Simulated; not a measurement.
# Ge3Sb2Te6: Ti on a Sb site, part 2 of 3

Aim: put Ti on a Sb site into a supercell of Ge3Sb2Te6 (R3m host), relax it, and see where its spin, its levels and any extra charge sit.

DFT PBE, scalar-relativistic, plane waves, PAW.

**4. The neutral defect**

File input.yaml:

```yaml
crystal:
  lattice:
    - [-4.259536, -7.377732, 0.0]
    - [4.259536, -7.377732, 0.0]
    - [0.0, -2.459244, 21.643568]
  atoms:
    - { symbol: Ge, position: [0.769889837, 0.7699154571, 0.3742645829] }
    - { symbol: Ge, position: [0.7706359926, 0.2708489751, 0.3744969364] }
    - { symbol: Ge, position: [0.2708517777, 0.7706619877, 0.3745061111] }
    - { symbol: Ge, position: [0.2707200079, 0.2706861663, 0.3722699836] }
    - { symbol: Ge, position: [0.6324469868, 0.6324059958, 0.204162171] }
    - { symbol: Ge, position: [0.6325734016, 0.1323755288, 0.2044436459] }
    - { symbol: Ge, position: [0.1323980555, 0.6325546046, 0.2044432555] }
    - { symbol: Ge, position: [0.1328424793, 0.1328343251, 0.2043784502] }
    - { symbol: Ge, position: [0.678999562, 0.6788639854, 0.9275114956] }
    - { symbol: Ge, position: [0.6784432561, 0.179230326, 0.927785872] }
    - { symbol: Ge, position: [0.1792694263, 0.6785257551, 0.9277932442] }
    - { symbol: Ge, position: [0.1787750142, 0.1788016909, 0.924683032] }
    - { symbol: Ti, position: [0.543553987, 0.5434752886, 0.7347820606], spin: 0.94 }
    - { symbol: Sb, position: [0.5393984275, 0.042826591, 0.749724484] }
    - { symbol: Sb, position: [0.0428562378, 0.5393158618, 0.7497139368] }
    - { symbol: Sb, position: [0.0442234586, 0.0441861927, 0.7496296079] }
    - { symbol: Sb, position: [0.9086098572, 0.9086635677, 0.5504522597] }
    - { symbol: Sb, position: [0.9020192064, 0.4074740806, 0.5632075053] }
    - { symbol: Sb, position: [0.4074368117, 0.9019865227, 0.5631505945] }
    - { symbol: Sb, position: [0.4085168109, 0.4083581758, 0.5623243786] }
    - { symbol: Te, position: [0.7153984605, 0.7152426395, 0.6565459373] }
    - { symbol: Te, position: [0.7152786186, 0.2402726902, 0.6567585889] }
    - { symbol: Te, position: [0.2403892361, 0.7152423863, 0.6567362192] }
    - { symbol: Te, position: [0.2247655106, 0.2246659531, 0.6524355168] }
    - { symbol: Te, position: [0.862074655, 0.8619862624, 0.8268082471] }
    - { symbol: Te, position: [0.834499133, 0.3779882319, 0.8189114323], spin: 0.2 }
    - { symbol: Te, position: [0.3781019179, 0.8343942701, 0.8189199537], spin: 0.2 }
    - { symbol: Te, position: [0.3781227669, 0.3781594257, 0.8181560187], spin: 0.2 }
    - { symbol: Te, position: [0.9477150939, 0.9476846573, 0.309824605] }
    - { symbol: Te, position: [0.9483018222, 0.448087209, 0.3088758338] }
    - { symbol: Te, position: [0.4481089639, 0.9482751404, 0.3088716379] }
    - { symbol: Te, position: [0.4479718019, 0.4479561314, 0.3092352141] }
    - { symbol: Te, position: [0.5019476034, 0.5018905313, 0.9917179665] }
    - { symbol: Te, position: [0.4987541486, 0.0026989992, 0.9910406127] }
    - { symbol: Te, position: [0.0027530616, 0.4987189666, 0.9910506826] }
    - { symbol: Te, position: [0.0026630054, 0.0026629029, 0.9911979263] }
    - { symbol: Te, position: [0.5872473245, 0.5871230562, 0.4801131417] }
    - { symbol: Te, position: [0.5852225985, 0.087451114, 0.479296368] }
    - { symbol: Te, position: [0.0875374062, 0.5850980201, 0.479329765] }
    - { symbol: Te, position: [0.0873323465, 0.087236371, 0.4792918558] }
    - { symbol: Te, position: [0.8093921113, 0.8093646384, 0.1406343384] }
    - { symbol: Te, position: [0.8097551956, 0.3097487046, 0.1405067229] }
    - { symbol: Te, position: [0.30978326, 0.8097303078, 0.1405092599] }
    - { symbol: Te, position: [0.3095776088, 0.3095439132, 0.1407620731] }
magnetization:
  spin_polarized: true
basis:
  ecutwfc: 420
  fft_grid_basis: typed
kpoints:
  mp_grid: { grid: [2, 2, 1] }
hamiltonian:
  xc: pbe
  pseudopotentials: { kind: paw }
scf:
  occupations: { method: gaussian, width: 0.05 }
output:
  forces: true
  stress: false
  eigenvalues: true
  bader: true
  write_density: true
  volumetric_format: npy
  populations: true
```

Run with:

```bash
$ dft run input.yaml --threads 8 --pin off --max-ram 16384MiB --backend cpu --events-out ev --progress --plain --runs-dir out
```

Output:

```text
Warning: RAYON_NUM_THREADS=8 ignored (pool sized by the plan → 8); use --threads N
Engine: dft, aarch64-unknown-linux-gnu
Pseudopotentials: kind: paw
Pseudopotential: Ge, paw, valence charge 14, recommended cutoff 420 eV (normal), Ge.paw
Pseudopotential: Ti, paw, valence charge 12, recommended cutoff 420 eV (normal), Ti.paw
Pseudopotential: Sb, paw, valence charge 15, recommended cutoff 420 eV (normal), Sb.paw
Pseudopotential: Te, paw, valence charge 16, recommended cutoff 420 eV (normal), Te.paw
Functional definition: PBE
  parameter kappa = 0.804
  parameter beta = 0.06672455060314922
  exchange = pbe_x(kappa = kappa, mu = beta*pi^2/3)
  correlation = pbe_c(beta = beta)
Crystal: 44 atoms, lattice volume = 1360.329 Å³
Basis set: ecut = 420 eV, 26641 PW (Γ), exchange–correlation on 120×120×300 points (8 copies of the dense FFT grid, shifted against one another)
Bands: 403, of which v1, the nominal top of the filled ones, is band 335 counted from 1 (334 counted from 0)
Symmetry: 1 space group operations
Space group: P1 (ITA 1), of the structure as read, at distance tolerance 1.1e-4 Å
Magnetic group: BNS 1.1 (UNI 1), of the structure as read, at distance tolerance 1.1e-4 Å
k-points: 4
Non-local potential: Ge, projectors of the file, l = 0: 2, l = 1: 2, l = 2: 3, l = 3: 1
Non-local potential: Ti, projectors of the file, l = 0: 3, l = 1: 2, l = 2: 3, l = 3: 1
Non-local potential: Sb, projectors of the file, l = 0: 2, l = 1: 2, l = 2: 2, l = 3: 2
Non-local potential: Te, projectors of the file, l = 0: 2, l = 1: 2, l = 2: 2, l = 3: 2
PAW form: soft (Blöchl's): semilocal exchange-correlation on the pseudo side does not see the compensation charge
PAW one-centre angular grid: Ge, 590 points (default); XC on 64 Gauss nodes
PAW one-centre angular grid: Ti, 590 points (default); XC on 64 Gauss nodes
PAW one-centre angular grid: Sb, 590 points (default); XC on 64 Gauss nodes
PAW one-centre angular grid: Te, 590 points (default); XC on 64 Gauss nodes
Initial density: superposition of atomic densities (chi_scale 0.1, normalization cell, long waves kept (reshape's long-wave potential 0.54 eV rms))
Starting moments: Σ|m| = 1.54 μB on 4 of 44 sites
Initial wavefunctions: pseudopotential atomic-orbital guess
Functional: x = pbe(κ = 0.804, μ = 0.2195149727645171), c = pbe(β = 0.06672455060314922)
SCF iter   1: F=—  HF=-266958.294133 eV  |F-HF|=—  |Δ(HF+E_count)|=         —  Δρ=2.43e-2 (↑2.43e-2 ↓9.05e-3)  dr2=8.31e1  dr2_m=1.53e0  M=2.579 μB ∫|m|=3.296 μB  β_m=0.30  ethr=3.10e-3  ⟨swp⟩=6.0  Hψ=13574  notcnv=0  defer=26
Mixer restart at iter 1: flushing history
preconditioner: auto → Kerker (q_TF=auto, 2.424 Å⁻¹)  [metal: Δε(μ)=0.032 eV  Ē_g=8.093 eV  σ=0.050 eV  W_gap=0.35  n_scr=334 (ndim 8)  ℏωp=15.3 eV  f_vac=0.012  D(μ)=14.22/eV (n_scr^D=52)]
spin=Collinear: Kerker preconditioning applied to the charge; magnetization (m = ρ↑ − ρ↓) channel mixes plain (no charge-response kernel on spin).
SCF iter   2: F=—  HF=-266958.336109 eV  |F-HF|=—  |Δ(HF+E_count)|=   4.20e-2  Δρ=1.40e-2 (↑1.40e-2 ↓7.47e-3)  dr2=5.58e1  dr2_m=4.13e-1  M=2.447 μB ∫|m|=3.252 μB  β_m=0.54  ethr=3.10e-3  ⟨swp⟩=3.0  Hψ=6478  notcnv=0  defer=437
SCF iter   3: F=—  HF=-266955.193487 eV  |F-HF|=—  |Δ(HF+E_count)|=    3.14e0  Δρ=4.21e-3 (↑4.21e-3 ↓3.36e-3)  dr2=1.30e1  dr2_m=5.12e-2  M=1.893 μB ∫|m|=3.028 μB  β_m=0.65  ethr=3.10e-3  ⟨swp⟩=3.0  Hψ=4438  notcnv=0  defer=490
SCF iter   4: F=—  HF=-266954.987391 eV  |F-HF|=—  |Δ(HF+E_count)|=   2.06e-1  Δρ=1.11e-2 (↑1.11e-2 ↓1.76e-3)  dr2=4.17e0  dr2_m=4.30e-1  M=0.991 μB ∫|m|=1.828 μB  β_m=0.54  ethr=1.94e-3  ⟨swp⟩=2.5  Hψ=3811  notcnv=0  defer=471
SCF iter   5: F=—  HF=-266955.153918 eV  |F-HF|=—  |Δ(HF+E_count)|=   1.67e-1  Δρ=5.56e-3 (↑5.56e-3 ↓1.34e-3)  dr2=2.83e0  dr2_m=1.00e-1  M=1.447 μB ∫|m|=2.226 μB  β_m=0.66  ethr=6.23e-4  ⟨swp⟩=4.9  Hψ=6121  notcnv=0  defer=472
SCF iter   6: F=—  HF=-266955.186676 eV  |F-HF|=—  |Δ(HF+E_count)|=   3.28e-2  Δρ=5.73e-3 (↑5.73e-3 ↓7.58e-4)  dr2=2.15e0  dr2_m=1.04e-1  M=1.513 μB ∫|m|=2.305 μB  β_m=0.83  ethr=4.22e-4  ⟨swp⟩=2.2  Hψ=3756  notcnv=0  defer=491
SCF iter   7: F=—  HF=-266955.214058 eV  |F-HF|=—  |Δ(HF+E_count)|=   2.74e-2  Δρ=1.71e-3 (↑1.71e-3 ↓4.10e-4)  dr2=2.43e-1  dr2_m=7.38e-3  M=1.381 μB ∫|m|=2.095 μB  β_m=0.92  ethr=3.22e-4  ⟨swp⟩=2.5  Hψ=4985  notcnv=0  defer=500
SCF iter   8: F=—  HF=-266955.208303 eV  |F-HF|=—  |Δ(HF+E_count)|=   5.75e-3  Δρ=7.73e-4 (↑7.73e-4 ↓2.47e-4)  dr2=4.04e-2  dr2_m=2.26e-3  M=1.348 μB ∫|m|=2.001 μB  β_m=0.89  ethr=3.64e-5  ⟨swp⟩=2.1  Hψ=6198  notcnv=0  defer=496
SCF iter   9: F=—  HF=-266955.210036 eV  |F-HF|=—  |Δ(HF+E_count)|=   1.73e-3  Δρ=5.88e-4 (↑5.88e-4 ↓1.39e-4)  dr2=1.51e-2  dr2_m=1.09e-3  M=1.323 μB ∫|m|=1.967 μB  β_m=0.94  ethr=6.05e-6  ⟨swp⟩=2.0  Hψ=5739  notcnv=0  defer=496
[... 4 lines left out ...]
SCF iter  14: F=—  HF=-266955.214101 eV  |F-HF|=—  |Δ(HF+E_count)|=   1.17e-4  Δρ=3.74e-5 (↑3.74e-5 ↓1.50e-5)  dr2=8.03e-5  dr2_m=3.64e-6  M=1.340 μB ∫|m|=1.909 μB  β_m=0.99  ethr=2.98e-8  ⟨swp⟩=3.0  Hψ=6780  notcnv=0  defer=496
SCF iter  15: F=—  HF=-266955.214116 eV  |F-HF|=—  |Δ(HF+E_count)|=   1.47e-5  Δρ=1.83e-5 (↑1.83e-5 ↓8.58e-6)  dr2=2.44e-5  dr2_m=8.56e-7  M=1.339 μB ∫|m|=1.912 μB  β_m=0.96  ethr=1.20e-8  ⟨swp⟩=2.0  Hψ=5906  notcnv=0  defer=496
SCF iter  16: F=—  HF=-266955.214117 eV  |F-HF|=—  |Δ(HF+E_count)|=   1.45e-6  Δρ=8.03e-6 (↑8.03e-6 ↓6.22e-6)  dr2=1.21e-5  dr2_m=7.85e-8  M=1.339 μB ∫|m|=1.910 μB  β_m=0.84  ethr=3.64e-9  ⟨swp⟩=2.0  Hψ=5905  notcnv=0  defer=496
SCF iter  17: F=—  HF=-266955.214115 eV  |F-HF|=—  |Δ(HF+E_count)|=   2.10e-6  Δρ=4.43e-6 (↑4.43e-6 ↓2.81e-6)  dr2=3.15e-6  dr2_m=5.64e-8  M=1.339 μB ∫|m|=1.910 μB  β_m=0.76  ethr=1.81e-9  ⟨swp⟩=2.0  Hψ=4449  notcnv=0  defer=496
SCF iter  18: F=—  HF=-266955.214115 eV  |F-HF|=—  |Δ(HF+E_count)|=   1.68e-8  Δρ=3.17e-6 (↑3.17e-6 ↓1.65e-6)  dr2=8.70e-7  dr2_m=3.22e-8  M=1.339 μB ∫|m|=1.910 μB  β_m=0.88  ethr=4.71e-10  ⟨swp⟩=2.0  Hψ=5901  notcnv=0  defer=496
SCF iter  19: F=—  HF=-266955.214115 eV  |F-HF|=—  |Δ(HF+E_count)|=   1.41e-7  Δρ=1.80e-6 (↑1.80e-6 ↓1.01e-6)  dr2=3.88e-7  dr2_m=8.84e-9  M=1.339 μB ∫|m|=1.910 μB  β_m=0.94  ethr=1.30e-10  ⟨swp⟩=2.0  Hψ=5836  notcnv=0  defer=496
SCF iter  20: F=—  HF=-266955.214115 eV  |F-HF|=—  |Δ(HF+E_count)|=   2.12e-8  Δρ=1.13e-6 (↑1.13e-6 ↓5.66e-7)  dr2=9.64e-8  dr2_m=4.29e-9  M=1.339 μB ∫|m|=1.910 μB  β_m=0.92  ethr=5.80e-11  ⟨swp⟩=2.0  Hψ=4923  notcnv=0  defer=496
SCF iter  21: F=—  HF=-266955.214115 eV  |F-HF|=—  |Δ(HF+E_count)|=   6.40e-9  Δρ=5.75e-7 (↑5.75e-7 ↓2.70e-7)  dr2=2.83e-8  dr2_m=9.46e-10  M=1.339 μB ∫|m|=1.910 μB  β_m=0.96  ethr=1.44e-11  ⟨swp⟩=2.0  Hψ=5904  notcnv=0  defer=496
SCF iter  22: F=—  HF=-266955.214115 eV  |F-HF|=—  |Δ(HF+E_count)|=  6.98e-10  Δρ=4.94e-7 (↑4.94e-7 ↓1.45e-7)  dr2=1.57e-8  dr2_m=7.83e-10  M=1.339 μB ∫|m|=1.910 μB  β_m=0.91  ethr=4.24e-12  ⟨swp⟩=2.0  Hψ=5903  notcnv=0  defer=496
SCF iter  23: F=-266955.214115 eV  HF=-266955.214115 eV  |F-HF|=7.74e-9  |Δ(HF+E_count)|=   1.98e-9  Δρ=2.12e-7 (↑2.12e-7 ↓1.25e-7)  dr2=8.80e-9  dr2_m=5.63e-11  M=1.339 μB ∫|m|=1.910 μB  ethr=2.34e-12  ⟨swp⟩=10.0  Hψ=18195  notcnv=0
SCF 1 converged in 23 iterations: F = -266955.214115 eV  dr2 = 8.80e-9
SCF converged after 23 iterations
Magnetization: 1.3385 μB (335.1693 up, 333.8307 down)
Absolute magnetization: 1.9148 μB (∫|ρ↑−ρ↓|, with the PAW one-centre terms)
Spin contamination: 0.1100 ħ² per cell (⟨S²⟩ above its minimum at these occupations)
Per-site moments (μB) at R_I (Å): [(0.0034871298551027914, 1.1682913483300692), (0.004266160583297936, 1.1688631025786764), (0.004269247470063015, 1.1688348238113941), (0.0018597194609559393, 1.1605558906050744), (-0.001966522006625159, 1.1606190439414696), (-0.0005838306096169168, 1.1636309201225978), (-0.0005834874478472629, 1.163668595116801), (-0.00037652807027589404, 1.1597090007857391), (-0.0009711291420585984, 1.1633149981713682), (-0.0009595234326886478, 1.1639491836079126), (-0.0009646211701401996, 1.1639602614237865), (-0.001494059966427724, 1.1669359798152867), (0.9399760389409182, 1.1849629899250407), (0.03025779448584347, 1.2221299716983889), (0.030309334742005704, 1.2220285509369597), (0.01645631097814543, 1.2228017592175726), (0.011175505880209874, 1.1975840601465515), (0.03028264451667562, 1.2452243503611164), (0.03030330982879302, 1.2451244400890966), (0.028936974231901145, 1.244143215137032), (-0.011456214953499704, 1.1923617400516926), (-0.013130917523105148, 1.1879798606467704), (-0.013156939654323397, 1.1880132512668757), (-0.002292442693294864, 1.3001267109015322), (-0.003913736515864202, 1.2313711364346844), (-0.018978802393956745, 1.193967564382369), (-0.01898445567968348, 1.1939571483464377), (-0.01988849320382858, 1.1849629899250407), (-0.006150478869490094, 1.1682913483300692), (0.0013690089411355875, 1.1607172296675992), (0.0013682382949049602, 1.1607182969682115), (0.0010263520048024652, 1.1605558906050744), (-0.007119476640631962, 1.1633149981713682), (-0.005560759291238621, 1.165160642685576), (-0.005563374924541503, 1.164990604661664), (-0.0067969594495928135, 1.165346150355136), (-0.0027957870295341218, 1.244143215137032), (0.00409226635182585, 1.2018801886198935), (0.004096759666585028, 1.2021685160780748), (0.004930118107131915, 1.1975840601465515), (-0.005739600148920539, 1.1606190439414696), (-0.0032598446110015215, 1.1626062996475088), (-0.003265065102854156, 1.1626112017996846), (-0.007590332502989146, 1.1597090007857391)]
Free energy (F): -266955.214115 eV
Harris-Foulkes:  -266955.214115 eV  (|F-HF|=7.74e-9)
Internal energy: -266955.204601 eV  (E = F + TS)
E sigma→0 (E₀):  -266955.209358 eV
Entropy (-TS):   -0.009515 eV (-0.216 meV/atom)
Fermi energy:    8.629673 eV
--- Per-component energies (eV) ---
  E_band       = -9756.999244
  E_kinetic    = 7340.040368
  E_local      = -74817.582799  (includes V_loc(G=0)·N_el)
  E_nonlocal   = 63.429108
  E_hartree    = 39046.478305
  E_xc         = -4941.021659
  E_vxc        = -4046.230828  (∫ρ·V_xc dr)
  E_paw        = -169146.080441  (= ΣΔE_a)
  E_vpaw       = -16389.616466  (= ΣTr[D̂ρ^β])
  E_aug_tail   = -0.000741  (compensation charges beyond the density's cutoff)
  E_ewald      = -64500.466742
  E_smearing   = -0.009515  (= −TS)
  E_closure    = 0.000000  (closes the sum)
  Σ components = -266955.214115   (vs F -266955.214115, Δ=0.00e0)
--- Forces (eV/Å), atoms counted from 1 ---
  atom   1  Ge    -0.00083436    -0.01012850     0.00396041
  atom   2  Ge    -0.00416402     0.00674539     0.00033907
  atom   3  Ge     0.00350241     0.00724836     0.00041572
  atom   4  Ge     0.00044738    -0.00526691     0.01035766
  atom   5  Ge     0.00013732    -0.00273139     0.00090913
  atom   6  Ge    -0.00242444    -0.00127314    -0.00216347
  atom   7  Ge     0.00227232    -0.00117241    -0.00222824
  atom   8  Ge    -0.00015450     0.00079805    -0.00146564
  atom   9  Ge     0.00116289     0.00055893     0.01247458
  atom  10  Ge    -0.00148985    -0.00164922     0.00966332
  atom  11  Ge    -0.00021896     0.00080091     0.00975198
  atom  12  Ge    -0.00080290    -0.00105538     0.00305706
  atom  13  Ti     0.00093832     0.00128420    -0.01913288
  atom  14  Sb    -0.00336536     0.01165019    -0.00645761
  atom  15  Sb     0.00384445     0.01017425    -0.00873520
  atom  16  Sb    -0.00186612    -0.01223949    -0.00127124
  atom  17  Sb    -0.00237742     0.01625532     0.03342529
  atom  18  Sb     0.00897730    -0.00993136     0.03573806
  atom  19  Sb    -0.01133311    -0.01087357     0.03765944
  atom  20  Sb     0.00165298     0.00081921     0.03669991
  atom  21  Te     0.00181892     0.01143795    -0.01020419
  atom  22  Te     0.01491851    -0.00817727    -0.01131517
  atom  23  Te    -0.01571199    -0.00613071    -0.01079267
  atom  24  Te     0.00000708     0.00410205    -0.01448901
  atom  25  Te     0.00036212    -0.00172775     0.00848843
  atom  26  Te     0.00400719     0.00410487     0.00256836
  atom  27  Te    -0.00209024     0.00408670     0.00104584
  atom  28  Te    -0.00161851    -0.00969494     0.01353221
  atom  29  Te     0.00012745    -0.00043958     0.00946497
  atom  30  Te     0.00397058     0.00406874     0.00737839
  atom  31  Te    -0.00387996     0.00413223     0.00701235
  atom  32  Te     0.00012328    -0.00594437     0.01381845
  atom  33  Te     0.00019186    -0.00151576    -0.00400200
  atom  34  Te     0.00089110     0.00335713    -0.01022089
  atom  35  Te    -0.00115594     0.00167270    -0.01036392
  atom  36  Te     0.00086791    -0.00125403    -0.01189377
  atom  37  Te     0.00018581     0.00195635    -0.02702791
  atom  38  Te     0.00570223     0.00020917    -0.03279080
  atom  39  Te    -0.00391288    -0.00073963    -0.03227763
  atom  40  Te     0.00114201    -0.00765317    -0.04256012
  atom  41  Te     0.00000117    -0.00070422     0.00125054
  atom  42  Te    -0.00207325     0.00150545     0.00052955
  atom  43  Te     0.00210497     0.00154022     0.00061711
  atom  44  Te     0.00011632     0.00179788    -0.00075378
  max |Σ_I F_I| component: 1.17e-5 eV/Å
--- Band table (eV; the first three rows and the last of 8) ---
[... 4 lines left out ...]
--- Löwdin populations: 44 sites ---
  site symbol       q [e]    m [muB]
     0     Ge     14.1409     0.0096
     1     Ge     14.1397     0.0100
     2     Ge     14.1397     0.0100
     3     Ge     14.1480     0.0044
     4     Ge     14.1318    -0.0025
     5     Ge     14.1317     0.0000
     6     Ge     14.1317     0.0000
     7     Ge     14.1323     0.0004
     8     Ge     14.1395    -0.0002
     9     Ge     14.1410     0.0004
    10     Ge     14.1409     0.0004
    11     Ge     14.1037    -0.0011
    12     Ti     11.3952     1.1780
    13     Sb     14.7427     0.0562
    14     Sb     14.7427     0.0563
    15     Sb     14.7316     0.0337
    16     Sb     14.7254     0.0237
    17     Sb     14.7402     0.0553
    18     Sb     14.7402     0.0553
    19     Sb     14.7377     0.0548
    20     Te     16.2463    -0.0245
    21     Te     16.2419    -0.0269
    22     Te     16.2421    -0.0269
    23     Te     16.1791    -0.0040
    24     Te     15.9149    -0.0069
    25     Te     16.0441    -0.0365
    26     Te     16.0443    -0.0365
    27     Te     16.0417    -0.0399
    28     Te     15.7979    -0.0101
    29     Te     15.7947     0.0033
    30     Te     15.7946     0.0033
    31     Te     15.7968     0.0026
    32     Te     15.8712    -0.0126
    33     Te     15.8909    -0.0109
    34     Te     15.8909    -0.0109
    35     Te     15.8877    -0.0130
    36     Te     16.0032    -0.0058
    37     Te     15.9760     0.0069
    38     Te     15.9762     0.0069
    39     Te     15.9772     0.0083
    40     Te     15.8994    -0.0096
    41     Te     15.9004    -0.0047
    42     Te     15.9004    -0.0047
    43     Te     15.8997    -0.0133
  spilling = 0.002410 (of n_electrons = 669.000000)
--- Bader charges: 44 sites ---
  site symbol  charge [e]  shift [e]    m [muB]
     0     Ge      0.3301     0.0000     0.0075
     1     Ge      0.3327     0.0000     0.0078
     2     Ge      0.3328     0.0000     0.0078
     3     Ge      0.3157     0.0000     0.0044
     4     Ge      0.3400     0.0000    -0.0019
     5     Ge      0.3406     0.0000    -0.0005
     6     Ge      0.3406     0.0000    -0.0005
     7     Ge      0.3399     0.0000    -0.0001
     8     Ge      0.3272     0.0000    -0.0010
     9     Ge      0.3258     0.0000    -0.0007
    10     Ge      0.3258     0.0000    -0.0007
    11     Ge      0.3685     0.0000    -0.0026
    12     Ti      1.3033     0.0028     1.0200
    13     Sb      0.4990     0.0000     0.0494
    14     Sb      0.4992     0.0000     0.0495
    15     Sb      0.5115     0.0000     0.0283
    16     Sb      0.5173     0.0000     0.0238
    17     Sb      0.5183     0.0000     0.0477
    18     Sb      0.5182     0.0000     0.0477
    19     Sb      0.5191     0.0000     0.0466
    20     Te     -0.5747     0.0005     0.0127
    21     Te     -0.5807     0.0005     0.0058
    22     Te     -0.5807     0.0005     0.0058
    23     Te     -0.4512     0.0000     0.0017
    24     Te     -0.2878     0.0000    -0.0028
    25     Te     -0.4563     0.0005     0.0025
    26     Te     -0.4564     0.0005     0.0025
    27     Te     -0.4505     0.0005     0.0083
    28     Te     -0.3214     0.0000    -0.0081
    29     Te     -0.3232     0.0000     0.0042
    30     Te     -0.3232     0.0000     0.0042
    31     Te     -0.3246     0.0000     0.0035
    32     Te     -0.2838     0.0000    -0.0127
    33     Te     -0.3066     0.0000    -0.0101
    34     Te     -0.3066     0.0000    -0.0101
    35     Te     -0.3065     0.0000    -0.0119
    36     Te     -0.3438     0.0000     0.0006
    37     Te     -0.3238     0.0000     0.0133
    38     Te     -0.3239     0.0000     0.0133
    39     Te     -0.3255     0.0000     0.0150
    40     Te     -0.3134     0.0000    -0.0097
    41     Te     -0.3128     0.0000    -0.0050
    42     Te     -0.3128     0.0000    -0.0050
    43     Te     -0.3154     0.0000    -0.0121
  estimated error of the sums over rays = 5.3e-4 e
```

It took 4.7 min on 8 threads of Arm Neoverse V1, shared host; peak memory 11 GiB.

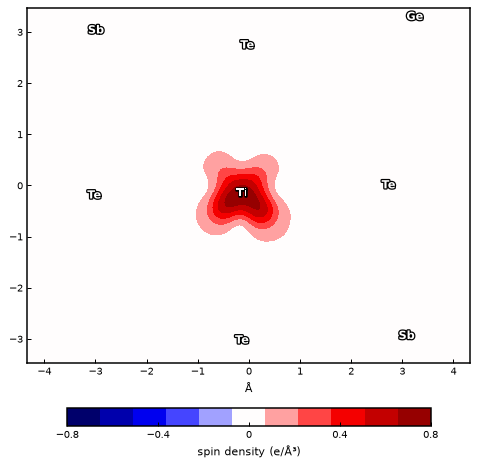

Spin density (up less down): a map on a plane through the defect site (centre) and two of its neighbours.

*What does the spin density show?*

- The supercell carries 1.3 μB.
- The unpaired spin is localised: about 80 % lies on the atoms within 3.2 Å of the site, which are 15 % of all atoms; mostly on the Ti atom at the site (70 %).

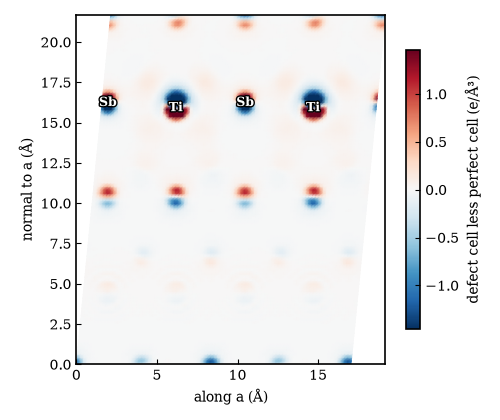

Density of the defect cell less that of the perfect one in a lattice plane of the grid's cell (edges 8.52 and 21.78 Å, at 0.539 of the third edge), which holds Ti and Sb; moved atoms show as pairs of gain and loss.

[end of part 2 of 3]
